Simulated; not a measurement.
MnSi23C24 (charge −1): geometry relaxation (part 1 of 4)

System: MnSi23C24 (defect cell, 48 atoms in the cell, total charge −1).
Method: DFT, PBE, plane-wave PAW, default files, scalar-relativistic, spin-polarised.

The structure derives from an entry of the Crystallography Open Database. It belongs to a series of runs on one base structure; here: Mn on a Si site, charge -1, ions relaxed.

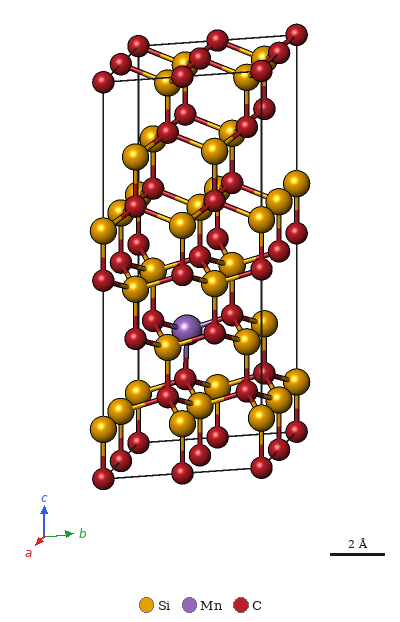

Fig. 1: The structure as given in the input (ball-and-stick view of the cell of the calculation, seen slightly off an axis). An atom can appear more than once, as a periodic image. Near neighbours in the periodic cell (some may lie outside the picture): Si has 4 C at 1.90 Å; Mn has 4 C at 1.82 to 2.00 Å; C has 4 Si at 1.90 Å; C has 1 Mn at 1.82 to 2.00 Å and 3 Si at 1.90 Å.

Results in brief:

```csv
quantity,value
outcome,converged
electrons treated,204
free energy,−24541.1647 eV
Fermi energy,11.179 eV
net moment of the cell,4.00 μB
integrated absolute moment,4.29 μB
pressure,0.11 GPa
final volume,503.38 Å³
field gradient V_zz (10²¹ V/m²),"Si −1.43, Si −1.43, Si 0.65, Si −1.43, Si −0.74, Si −0.74, Si −1.39, Si −0.74 (the first 8 of 48 sites)"
largest force (length of the vector) at the end,0.018 eV/Å
hardware,"4 threads of Arm Neoverse V1, 24 GiB of memory available, shared host"
wall time,11 min (CPU time 41 min)
peak memory,3.7 GiB
```

Remarks:

Warnings of the run: the SCF threshold is looser than advised for the printed stress. The cell is charged and computed with a neutralising background, so its energy and pressure depend on the cell and aren't those of a real crystal.

The input:
```yaml
crystal:
  lattice:
    - [6.19, 0.0, 0.0]
    - [-3.095, 5.3606972494, 0.0]
    - [0.0, 0.0, 15.17]
  atoms:
    - { symbol: Si, position: [0.0, 0.0, 0.125] }
    - { symbol: Si, position: [0.0, 0.5, 0.125] }
    - { symbol: Si, position: [0.5, 0.0, 0.125] }
    - { symbol: Si, position: [0.5, 0.5, 0.125] }
    - { symbol: Si, position: [0.0, 0.0, 0.625] }
    - { symbol: Si, position: [0.0, 0.5, 0.625] }
    - { symbol: Si, position: [0.5, 0.0, 0.625] }
    - { symbol: Si, position: [0.5, 0.5, 0.625] }
    - { symbol: Mn, position: [0.188289059, 0.3491620231, 0.2917], spin: 4.0 }
    - { symbol: Si, position: [0.1666666666, 0.8333333334, 0.2917] }
    - { symbol: Si, position: [0.6666666666, 0.3333333334, 0.2917] }
    - { symbol: Si, position: [0.6666666666, 0.8333333334, 0.2917] }
    - { symbol: Si, position: [0.3333333334, 0.1666666666, 0.7917] }
    - { symbol: Si, position: [0.3333333334, 0.6666666666, 0.7917] }
    - { symbol: Si, position: [0.8333333334, 0.1666666666, 0.7917] }
    - { symbol: Si, position: [0.8333333334, 0.6666666666, 0.7917] }
    - { symbol: Si, position: [0.1666666666, 0.3333333334, 0.9583] }
    - { symbol: Si, position: [0.1666666666, 0.8333333334, 0.9583] }
    - { symbol: Si, position: [0.6666666666, 0.3333333334, 0.9583] }
    - { symbol: Si, position: [0.6666666666, 0.8333333334, 0.9583] }
    - { symbol: Si, position: [0.3333333334, 0.1666666666, 0.4583] }
    - { symbol: Si, position: [0.3333333334, 0.6666666666, 0.4583] }
    - { symbol: Si, position: [0.8333333334, 0.1666666666, 0.4583] }
    - { symbol: Si, position: [0.8333333334, 0.6666666666, 0.4583] }
    - { symbol: C, position: [0.0, 0.0, 0.0] }
    - { symbol: C, position: [0.0, 0.5, 0.0] }
    - { symbol: C, position: [0.5, 0.0, 0.0] }
    - { symbol: C, position: [0.5, 0.5, 0.0] }
    - { symbol: C, position: [0.0, 0.0, 0.5] }
    - { symbol: C, position: [0.0, 0.5, 0.5] }
    - { symbol: C, position: [0.5, 0.0, 0.5] }
    - { symbol: C, position: [0.5, 0.5, 0.5] }
    - { symbol: C, position: [0.1666666666, 0.3333333334, 0.1667] }
    - { symbol: C, position: [0.1666666666, 0.8333333334, 0.1667] }
    - { symbol: C, position: [0.6666666666, 0.3333333334, 0.1667] }
    - { symbol: C, position: [0.6666666666, 0.8333333334, 0.1667] }
    - { symbol: C, position: [0.3333333334, 0.1666666666, 0.6667] }
    - { symbol: C, position: [0.3333333334, 0.6666666666, 0.6667] }
    - { symbol: C, position: [0.8333333334, 0.1666666666, 0.6667] }
    - { symbol: C, position: [0.8333333334, 0.6666666666, 0.6667] }
    - { symbol: C, position: [0.1666666666, 0.3333333334, 0.8333] }
    - { symbol: C, position: [0.1666666666, 0.8333333334, 0.8333] }
    - { symbol: C, position: [0.6666666666, 0.3333333334, 0.8333] }
    - { symbol: C, position: [0.6666666666, 0.8333333334, 0.8333] }
    - { symbol: C, position: [0.3333333334, 0.1666666666, 0.3333] }
    - { symbol: C, position: [0.3333333334, 0.6666666666, 0.3333] }
    - { symbol: C, position: [0.8333333334, 0.1666666666, 0.3333] }
    - { symbol: C, position: [0.8333333334, 0.6666666666, 0.3333] }
magnetization:
  spin_polarized: true
total_charge: -1
kpoints:
  mp_grid: { grid: [4, 4, 2] }
scf:
  occupations: { method: fermi_dirac, width: 0.01 }
hamiltonian:
  xc: pbe
  pseudopotentials: { kind: paw }
output:
  forces: true
  stress: true
  populations: true
  efg: { quadrupole_moments_barn: { Mn: 0.33 }, contact_densities: true }
relax:
  f_tol: 0.03
  max_steps: 40
```

Launched with:
```bash
dft run input.yaml --threads 4 --pin off --max-ram 8192MiB --backend cpu --events-out ev --progress --plain --runs-dir out
```

What the program printed:
```
Warning: output.stress: scf.convergence.dr2_threshold = 1e-7 eV (the SCF's general default) is looser than the 4.8e-9 eV advised for a printed stress (1e-10 eV for each atom of the cell: 48). What an SCF threshold leaves in a stress goes as its square root, and in the free energy as the threshold itself, and one threshold admits the most on a small cell: of the crystals measured, under no hybrid functional and no lock of the moments, on runs that ended without the residual-converged pass, on stresses that held no estimate of that error, the worst erred by over 100 MPa in a component at 1e-7 eV an atom and by under 5 at 1e-10. Every solve of this run answers to scf.convergence.dr2_threshold, and the tensor of one is reported: a single SCF on the reported geometry and on this run's grids (its basis.xc_grid and basis.ecutrho_ratio typed), with scf.convergence.dr2_threshold at 4.8e-9 eV or tighter, prints it and tightens no other solve. Else set scf.convergence.dr2_threshold to 4.8e-9 eV or tighter. The threshold is an SCF's pass mark: one that does not reach it within its budget of iterations ends unconverged, or closes short of it on a stop that the run arms, and scf.convergence.dr2_threshold's page says what that costs each kind of run
Engine: dft, aarch64-unknown-linux-gnu
Pseudopotentials: kind: paw
Pseudopotential: Si, paw, valence charge 4, recommended cutoff 420 eV (normal), Si.paw
Pseudopotential: Mn, paw, valence charge 15, recommended cutoff 420 eV (normal), Mn.paw
Pseudopotential: C, paw, valence charge 4, recommended cutoff 420 eV (normal), C.paw
Functional definition: PBE
  parameter kappa = 0.804
  parameter beta = 0.06672455060314922
  exchange = pbe_x(kappa = kappa, mu = beta*pi^2/3)
  correlation = pbe_c(beta = beta)
Crystal: 48 atoms, lattice volume = 503.382 Å³
Basis set: ecut = 420 eV, 9873 PW (Γ), exchange–correlation on 90×90×216 points (8 copies of the dense FFT grid, shifted against one another)
Bands: 152, of which v1, the nominal top of the filled ones, is band 102 counted from 1 (101 counted from 0)
Symmetry: 1 space group operations
Space group: P1 (ITA 1), of the structure as read, at distance tolerance 8.0e-5 Å
Magnetic group: BNS 1.1 (UNI 1), of the structure as read, at distance tolerance 8.0e-5 Å
k-points: 20 of 32 (time reversal used)
Non-local potential: Si, projectors of the file, l = 0: 2, l = 1: 2, l = 2: 2
Non-local potential: Mn, projectors of the file, l = 0: 3, l = 1: 2, l = 2: 3, l = 3: 1
Non-local potential: C, projectors of the file, l = 0: 2, l = 1: 2, l = 2: 1
PAW form: soft (Blöchl's): semilocal exchange-correlation on the pseudo side does not see the compensation charge
PAW one-centre angular grid: Si, 110 points (default); XC on 64 Gauss nodes
PAW one-centre angular grid: Mn, 590 points (default); XC on 64 Gauss nodes
PAW one-centre angular grid: C, 110 points (default); XC on 64 Gauss nodes
Initial density: superposition of atomic densities (chi_scale 0.1, normalization cell, long waves 5 % of neutral atoms scaled as one to the charged cell's electrons (reshape's long-wave potential 1.05 eV rms, cloud 2.15 Å wide))
Starting moments: Σ|m| = 4 μB on 1 of 48 sites
Initial wavefunctions: pseudopotential atomic-orbital guess
Functional: x = pbe(κ = 0.804, μ = 0.2195149727645171), c = pbe(β = 0.06672455060314922)
SCF iter   1: F=—  HF=-24581.827740 eV  |F-HF|=—  |Δ(HF+E_count)|=         —  Δρ=7.37e-2 (↑7.30e-2 ↓7.37e-2)  dr2=1.48e2  dr2_m=8.77e-2  M=4.000 μB ∫|m|=4.135 μB  β_m=0.30  ethr=3.10e-3  ⟨swp⟩=5.9  Hψ=27056  notcnv=0  defer=737
Mixer restart at iter 1: flushing history
preconditioner: auto → Kerker (q_TF=auto, 2.347 Å⁻¹)  [metal: Δε(μ)=0.002 eV  Ē_g=12.373 eV  σ=0.010 eV  W_gap=0.06  n_scr=100 (ndim 8)  ℏωp=23.2 eV  f_vac=0.000  D(μ)=13.75/eV (n_scr^D=94)]
spin=Collinear: Kerker preconditioning applied to the charge; magnetization (m = ρ↑ − ρ↓) channel mixes plain (no charge-response kernel on spin).
SCF iter   2: F=—  HF=-24557.050835 eV  |F-HF|=—  |Δ(HF+E_count)|=    2.48e1  Δρ=4.62e-2 (↑4.51e-2 ↓4.62e-2)  dr2=6.62e1  dr2_m=6.90e-2  M=4.000 μB ∫|m|=4.154 μB  β_m=0.54  ethr=3.10e-3  ⟨swp⟩=3.0  Hψ=11279  notcnv=0  defer=1750
SCF iter   3: F=—  HF=-24542.272221 eV  |F-HF|=—  |Δ(HF+E_count)|=    1.48e1  Δρ=1.30e-2 (↑1.30e-2 ↓1.26e-2)  dr2=1.16e1  dr2_m=1.61e-1  M=4.000 μB ∫|m|=4.174 μB  β_m=0.77  ethr=3.10e-3  ⟨swp⟩=3.0  Hψ=10612  notcnv=0  defer=1750
SCF iter   4: F=—  HF=-24541.512651 eV  |F-HF|=—  |Δ(HF+E_count)|=   7.60e-1  Δρ=8.58e-3 (↑8.58e-3 ↓5.71e-3)  dr2=6.04e0  dr2_m=1.47e-2  M=4.000 μB ∫|m|=4.146 μB  β_m=0.67  ethr=3.10e-3  ⟨swp⟩=2.1  Hψ=11307  notcnv=0  defer=1746
SCF iter   5: F=—  HF=-24540.958981 eV  |F-HF|=—  |Δ(HF+E_count)|=   5.54e-1  Δρ=6.51e-3 (↑6.51e-3 ↓4.15e-3)  dr2=3.43e0  dr2_m=1.02e-2  M=4.000 μB ∫|m|=4.167 μB  β_m=0.72  ethr=2.96e-3  ⟨swp⟩=2.6  Hψ=10423  notcnv=0  defer=1746
SCF iter   6: F=—  HF=-24540.761939 eV  |F-HF|=—  |Δ(HF+E_count)|=   1.97e-1  Δρ=2.70e-3 (↑2.70e-3 ↓2.55e-3)  dr2=1.39e0  dr2_m=1.20e-2  M=4.000 μB ∫|m|=4.172 μB  β_m=0.86  ethr=1.68e-3  ⟨swp⟩=2.4  Hψ=7390  notcnv=0  defer=1726
SCF iter   7: F=—  HF=-24540.561575 eV  |F-HF|=—  |Δ(HF+E_count)|=         —  Δρ=5.62e-3 (↑5.62e-3 ↓2.28e-3)  dr2=3.85e-1  dr2_m=1.50e-2  M=3.933 μB ∫|m|=4.147 μB  β_m=0.86  ethr=6.79e-4  ⟨swp⟩=2.9  Hψ=7288  notcnv=0  defer=1726
SCF iter   8: F=—  HF=-24540.573474 eV  |F-HF|=—  |Δ(HF+E_count)|=   1.19e-2  Δρ=1.76e-3 (↑1.60e-3 ↓1.76e-3)  dr2=5.45e-2  dr2_m=2.14e-3  M=3.819 μB ∫|m|=4.057 μB  β_m=0.93  ethr=1.89e-4  ⟨swp⟩=2.9  Hψ=8616  notcnv=0  defer=1726
SCF iter   9: F=—  HF=-24540.576529 eV  |F-HF|=—  |Δ(HF+E_count)|=   3.06e-3  Δρ=1.38e-3 (↑1.38e-3 ↓4.18e-4)  dr2=1.87e-2  dr2_m=1.44e-3  M=3.735 μB ∫|m|=4.001 μB  β_m=0.97  ethr=2.67e-5  ⟨swp⟩=3.3  Hψ=10873  notcnv=0  defer=1718
SCF iter  10: F=—  HF=-24540.574556 eV  |F-HF|=—  |Δ(HF+E_count)|=   1.97e-3  Δρ=4.19e-4 (↑4.19e-4 ↓4.12e-4)  dr2=1.05e-2  dr2_m=4.53e-4  M=3.787 μB ∫|m|=4.050 μB  β_m=0.90  ethr=9.16e-6  ⟨swp⟩=2.5  Hψ=7106  notcnv=0  defer=1718
SCF iter  11: F=—  HF=-24540.573687 eV  |F-HF|=—  |Δ(HF+E_count)|=   8.69e-4  Δρ=1.57e-4 (↑1.22e-4 ↓1.57e-4)  dr2=1.70e-3  dr2_m=2.01e-5  M=3.760 μB ∫|m|=4.034 μB  β_m=0.87  ethr=5.16e-6  ⟨swp⟩=2.1  Hψ=6398  notcnv=0  defer=1715
SCF iter  12: F=—  HF=-24540.573486 eV  |F-HF|=—  |Δ(HF+E_count)|=   2.01e-4  Δρ=2.00e-4 (↑2.00e-4 ↓4.28e-5)  dr2=5.83e-4  dr2_m=5.30e-5  M=3.734 μB ∫|m|=4.019 μB  β_m=0.89  ethr=8.32e-7  ⟨swp⟩=1.9  Hψ=6295  notcnv=0  defer=1712
SCF iter  13: F=—  HF=-24540.573470 eV  |F-HF|=—  |Δ(HF+E_count)|=   1.61e-5  Δρ=9.23e-5 (↑9.23e-5 ↓4.37e-5)  dr2=1.91e-4  dr2_m=1.70e-5  M=3.747 μB ∫|m|=4.031 μB  β_m=0.86  ethr=2.86e-7  ⟨swp⟩=1.9  Hψ=6226  notcnv=0  defer=1712
SCF iter  14: F=—  HF=-24540.573462 eV  |F-HF|=—  |Δ(HF+E_count)|=   8.21e-6  Δρ=3.11e-5 (↑2.81e-5 ↓3.11e-5)  dr2=3.18e-5  dr2_m=2.89e-7  M=3.741 μB ∫|m|=4.027 μB  β_m=0.83  ethr=9.36e-8  ⟨swp⟩=1.0  Hψ=6080  notcnv=0  defer=1712
SCF iter  15: F=-24540.573440 eV  HF=-24540.573459 eV  |F-HF|=1.86e-5  |Δ(HF+E_count)|=   3.29e-6  Δρ=2.33e-5 (↑2.33e-5 ↓9.00e-6)  dr2=2.01e-5  dr2_m=9.20e-7  M=3.742 μB ∫|m|=4.029 μB  ethr=1.10e-8  ⟨swp⟩=3.0  Hψ=14171  notcnv=0
SCF 1 converged in 15 iterations: F = -24540.573440 eV  dr2 = 2.01e-5
  greatest PAW one-centre occupation: 1.001 electrons in one spin orbital (limit 2), on the Mn atom at site 8 (counted from 0), in its partial waves of l = 1
relax step   1: F+E_penalty+E_count = -24540.57344000 eV  Δ(F+E_penalty+E_count) = +0.000e0 eV  max|allowed force component| = 2.642e0 eV/Å  Δτ_max = 0.0000 Å  (15 SCF iters, dr2 threshold 2.25e-5 eV, accepted)
Initial density: handed on by an earlier stage of this run
Starting moments: Σ|m| = 4 μB on 1 of 48 sites; this step starts from the density that it was given
Initial wavefunctions: those handed on with the density
iter 1 solved again at ethr=8.91e-5 eV; its pass at ethr=3.10e-3 eV (dr2=1.82e-1 eV) is discarded
SCF iter   1: F=—  HF=-24540.965075 eV  |F-HF|=—  |Δ(HF+E_count)|=         —  Δρ=5.71e-3 (↑5.71e-3 ↓3.70e-3)  dr2=1.84e-1  dr2_m=7.28e-2  M=3.984 μB ∫|m|=4.203 μB  β_m=0.65  ethr=8.91e-5  ⟨swp⟩=1.4  Hψ=18472  notcnv=0  defer=1719
preconditioner: auto → Resta (q_TF=auto, 2.347 Å⁻¹)  ε∞=5.0  [insulator: Δε(μ)=0.167 eV  Ē_g=11.605 eV  σ=0.010 eV  W_gap=0.56  n_scr=100 (ndim 8)  ℏωp=23.2 eV  f_vac=0.000  D(μ)=4.43/eV (n_scr^D=24)  ε∞_Penn≈5.0]
spin=Collinear: Resta preconditioning applied to the charge; magnetization (m = ρ↑ − ρ↓) channel mixes plain (no charge-response kernel on spin).
SCF iter   2: F=—  HF=-24540.926372 eV  |F-HF|=—  |Δ(HF+E_count)|=   3.87e-2  Δρ=2.30e-3 (↑2.30e-3 ↓1.44e-3)  dr2=5.77e-2  dr2_m=6.44e-3  M=3.899 μB ∫|m|=4.144 μB  β_m=0.45  ethr=8.91e-5  ⟨swp⟩=3.6  Hψ=10820  notcnv=0  defer=1724
preconditioner: auto → Kerker (q_TF=auto, 2.320 Å⁻¹)  [metal: Δε(μ)=0.007 eV  Ē_g=11.604 eV  σ=0.010 eV  W_gap=0.17  n_scr=94 (ndim 8)  ℏωp=23.2 eV  f_vac=0.000  D(μ)=4.95/eV (n_scr^D=24)]
spin=Collinear: Kerker preconditioning applied to the charge; magnetization (m = ρ↑ − ρ↓) channel mixes plain (no charge-response kernel on spin).
SCF iter   3: F=—  HF=-24540.933987 eV  |F-HF|=—  |Δ(HF+E_count)|=   7.61e-3  Δρ=1.15e-3 (↑1.03e-3 ↓1.15e-3)  dr2=1.56e-2  dr2_m=3.61e-3  M=3.916 μB ∫|m|=4.163 μB  β_m=0.67  ethr=2.83e-5  ⟨swp⟩=3.2  Hψ=11298  notcnv=0  defer=1718
SCF iter   4: F=—  HF=-24540.946816 eV  |F-HF|=—  |Δ(HF+E_count)|=   1.28e-2  Δρ=5.53e-4 (↑2.46e-4 ↓5.53e-4)  dr2=1.03e-2  dr2_m=1.44e-4  M=3.922 μB ∫|m|=4.172 μB  β_m=0.84  ethr=7.66e-6  ⟨swp⟩=3.1  Hψ=10678  notcnv=0  defer=1712
SCF iter   5: F=—  HF=-24540.949016 eV  |F-HF|=—  |Δ(HF+E_count)|=   2.20e-3  Δρ=3.74e-4 (↑3.74e-4 ↓1.85e-4)  dr2=2.74e-3  dr2_m=1.84e-4  M=3.931 μB ∫|m|=4.184 μB  β_m=0.87  ethr=5.05e-6  ⟨swp⟩=3.0  Hψ=10622  notcnv=0  defer=1712
SCF iter   6: F=—  HF=-24540.947828 eV  |F-HF|=—  |Δ(HF+E_count)|=   1.19e-3  Δρ=1.57e-4 (↑1.57e-4 ↓1.43e-4)  dr2=7.94e-4  dr2_m=6.63e-6  M=3.936 μB ∫|m|=4.191 μB  β_m=0.93  ethr=1.34e-6  ⟨swp⟩=2.1  Hψ=8742  notcnv=0  defer=1712
SCF iter   7: F=—  HF=-24540.948369 eV  |F-HF|=—  |Δ(HF+E_count)|=   5.41e-4  Δρ=8.68e-5 (↑4.75e-5 ↓8.68e-5)  dr2=3.80e-4  dr2_m=6.45e-6  M=3.936 μB ∫|m|=4.189 μB  β_m=0.97  ethr=3.89e-7  ⟨swp⟩=2.0  Hψ=10461  notcnv=0  defer=1709
SCF iter   8: F=—  HF=-24540.948449 eV  |F-HF|=—  |Δ(HF+E_count)|=   8.05e-5  Δρ=3.83e-5 (↑3.83e-5 ↓2.73e-5)  dr2=9.81e-5  dr2_m=3.40e-6  M=3.936 μB ∫|m|=4.188 μB  β_m=0.95  ethr=1.86e-7  ⟨swp⟩=2.0  Hψ=10335  notcnv=0  defer=1709
SCF iter   9: F=—  HF=-24540.948443 eV  |F-HF|=—  |Δ(HF+E_count)|=   5.90e-6  Δρ=5.97e-5 (↑5.97e-5 ↓5.63e-5)  dr2=1.00e-4  dr2_m=2.33e-7  M=3.937 μB ∫|m|=4.188 μB  β_m=0.97  ethr=4.81e-8  ⟨swp⟩=2.0  Hψ=6777  notcnv=0  defer=1709
SCF iter  10: F=-24540.948425 eV  HF=-24540.948434 eV  |F-HF|=8.61e-6  |Δ(HF+E_count)|=   9.58e-6  Δρ=1.79e-5 (↑1.50e-5 ↓1.79e-5)  dr2=9.35e-6  dr2_m=3.17e-8  M=3.937 μB ∫|m|=4.188 μB  ethr=4.81e-8  ⟨swp⟩=2.0  Hψ=14050  notcnv=0
SCF 2 converged in 10 iterations: F = -24540.948425 eV  dr2 = 9.35e-6
[... from here on the iterations of each SCF are left out, up to the last one ...]
relax step   2: F+E_penalty+E_count = -24540.94842524 eV  Δ(F+E_penalty+E_count) = -3.750e-1 eV  max|allowed force component| = 1.542e0 eV/Å  Δτ_max = 0.0550 Å  (10 SCF iters, dr2 threshold 1.00e-4 eV, accepted)
[... from here on the SCF iterations and repeated set-up lines of each step are left out, up to the last step ...]
SCF 3 converged in 7 iterations: F = -24541.022811 eV  dr2 = 2.24e-5
relax step   3: F+E_penalty+E_count = -24541.02281091 eV  Δ(F+E_penalty+E_count) = -7.439e-2 eV  max|allowed force component| = 1.083e0 eV/Å  Δτ_max = 0.1253 Å  (7 SCF iters, dr2 threshold 1.00e-4 eV, accepted)
SCF 4 converged in 6 iterations: F = -24541.163599 eV  dr2 = 7.91e-6
relax step   4: F+E_penalty+E_count = -24541.16359880 eV  Δ(F+E_penalty+E_count) = -1.408e-1 eV  max|allowed force component| = 6.691e-2 eV/Å  Δτ_max = 0.0437 Å  (6 SCF iters, dr2 threshold 1.00e-4 eV, accepted)
SCF iter   1: F=—  HF=-24541.164827 eV  |F-HF|=—  |Δ(HF+E_count)|=         —  Δρ=2.57e-4 (↑2.54e-4 ↓2.57e-4)  dr2=1.82e-3  dr2_m=3.33e-5  M=4.000 μB ∫|m|=4.286 μB  β_m=0.65  ethr=2.49e-5  ⟨swp⟩=3.8  Hψ=10179  notcnv=0  defer=1715
preconditioner: auto → Resta (q_TF=auto, 2.347 Å⁻¹)  ε∞=5.0  [insulator: Δε(μ)=0.199 eV  Ē_g=11.587 eV  σ=0.010 eV  W_gap=0.78  n_scr=100 (ndim 8)  ℏωp=23.2 eV  f_vac=0.000  D(μ)=5.13/eV (n_scr^D=24)  ε∞_Penn≈5.0]
spin=Collinear: Resta preconditioning applied to the charge; magnetization (m = ρ↑ − ρ↓) channel mixes plain (no charge-response kernel on spin).
SCF iter   2: F=—  HF=-24541.164719 eV  |F-HF|=—  |Δ(HF+E_count)|=   1.08e-4  Δρ=8.68e-5 (↑8.62e-5 ↓8.68e-5)  dr2=1.51e-4  dr2_m=5.01e-6  M=4.000 μB ∫|m|=4.286 μB  β_m=0.57  ethr=8.94e-7  ⟨swp⟩=2.3  Hψ=10336  notcnv=0  defer=1715
SCF iter   3: F=—  HF=-24541.164690 eV  |F-HF|=—  |Δ(HF+E_count)|=   2.92e-5  Δρ=3.67e-5 (↑3.67e-5 ↓3.67e-5)  dr2=2.84e-5  dr2_m=9.03e-7  M=4.000 μB ∫|m|=4.286 μB  β_m=0.77  ethr=7.43e-8  ⟨swp⟩=2.7  Hψ=9641  notcnv=0  defer=1715
SCF iter   4: F=—  HF=-24541.164686 eV  |F-HF|=—  |Δ(HF+E_count)|=   4.39e-6  Δρ=1.10e-5 (↑1.10e-5 ↓9.39e-6)  dr2=2.17e-6  dr2_m=1.31e-8  M=4.000 μB ∫|m|=4.286 μB  β_m=0.77  ethr=1.39e-8  ⟨swp⟩=2.9  Hψ=10248  notcnv=0  defer=1715
SCF iter   5: F=—  HF=-24541.164686 eV  |F-HF|=—  |Δ(HF+E_count)|=   5.34e-8  Δρ=1.03e-5 (↑1.03e-5 ↓3.01e-6)  dr2=3.56e-7  dr2_m=1.31e-7  M=4.000 μB ∫|m|=4.286 μB  β_m=0.70  ethr=1.06e-9  ⟨swp⟩=2.0  Hψ=10164  notcnv=0  defer=1715
SCF iter   6: F=—  HF=-24541.164686 eV  |F-HF|=—  |Δ(HF+E_count)|=   1.32e-7  Δρ=1.44e-6 (↑1.24e-6 ↓1.44e-6)  dr2=2.96e-8  dr2_m=2.42e-9  M=4.000 μB ∫|m|=4.286 μB  β_m=0.75  ethr=1.74e-10  ⟨swp⟩=2.0  Hψ=10164  notcnv=0  defer=1715
SCF iter   7: F=-24541.164686 eV  HF=-24541.164686 eV  |F-HF|=8.64e-9  |Δ(HF+E_count)|=   9.02e-9  Δρ=1.11e-6 (↑1.11e-6 ↓5.53e-7)  dr2=1.20e-8  dr2_m=4.76e-10  M=4.000 μB ∫|m|=4.286 μB  ethr=1.45e-11  ⟨swp⟩=1.1  Hψ=16386  notcnv=0
SCF 5 converged in 7 iterations: F = -24541.164686 eV  dr2 = 1.20e-8
relax step   5: F+E_penalty+E_count = -24541.16468574 eV  Δ(F+E_penalty+E_count) = -1.087e-3 eV  max|allowed force component| = 1.661e-2 eV/Å  Δτ_max = 0.0034 Å  (7 SCF iters, accepted)
```
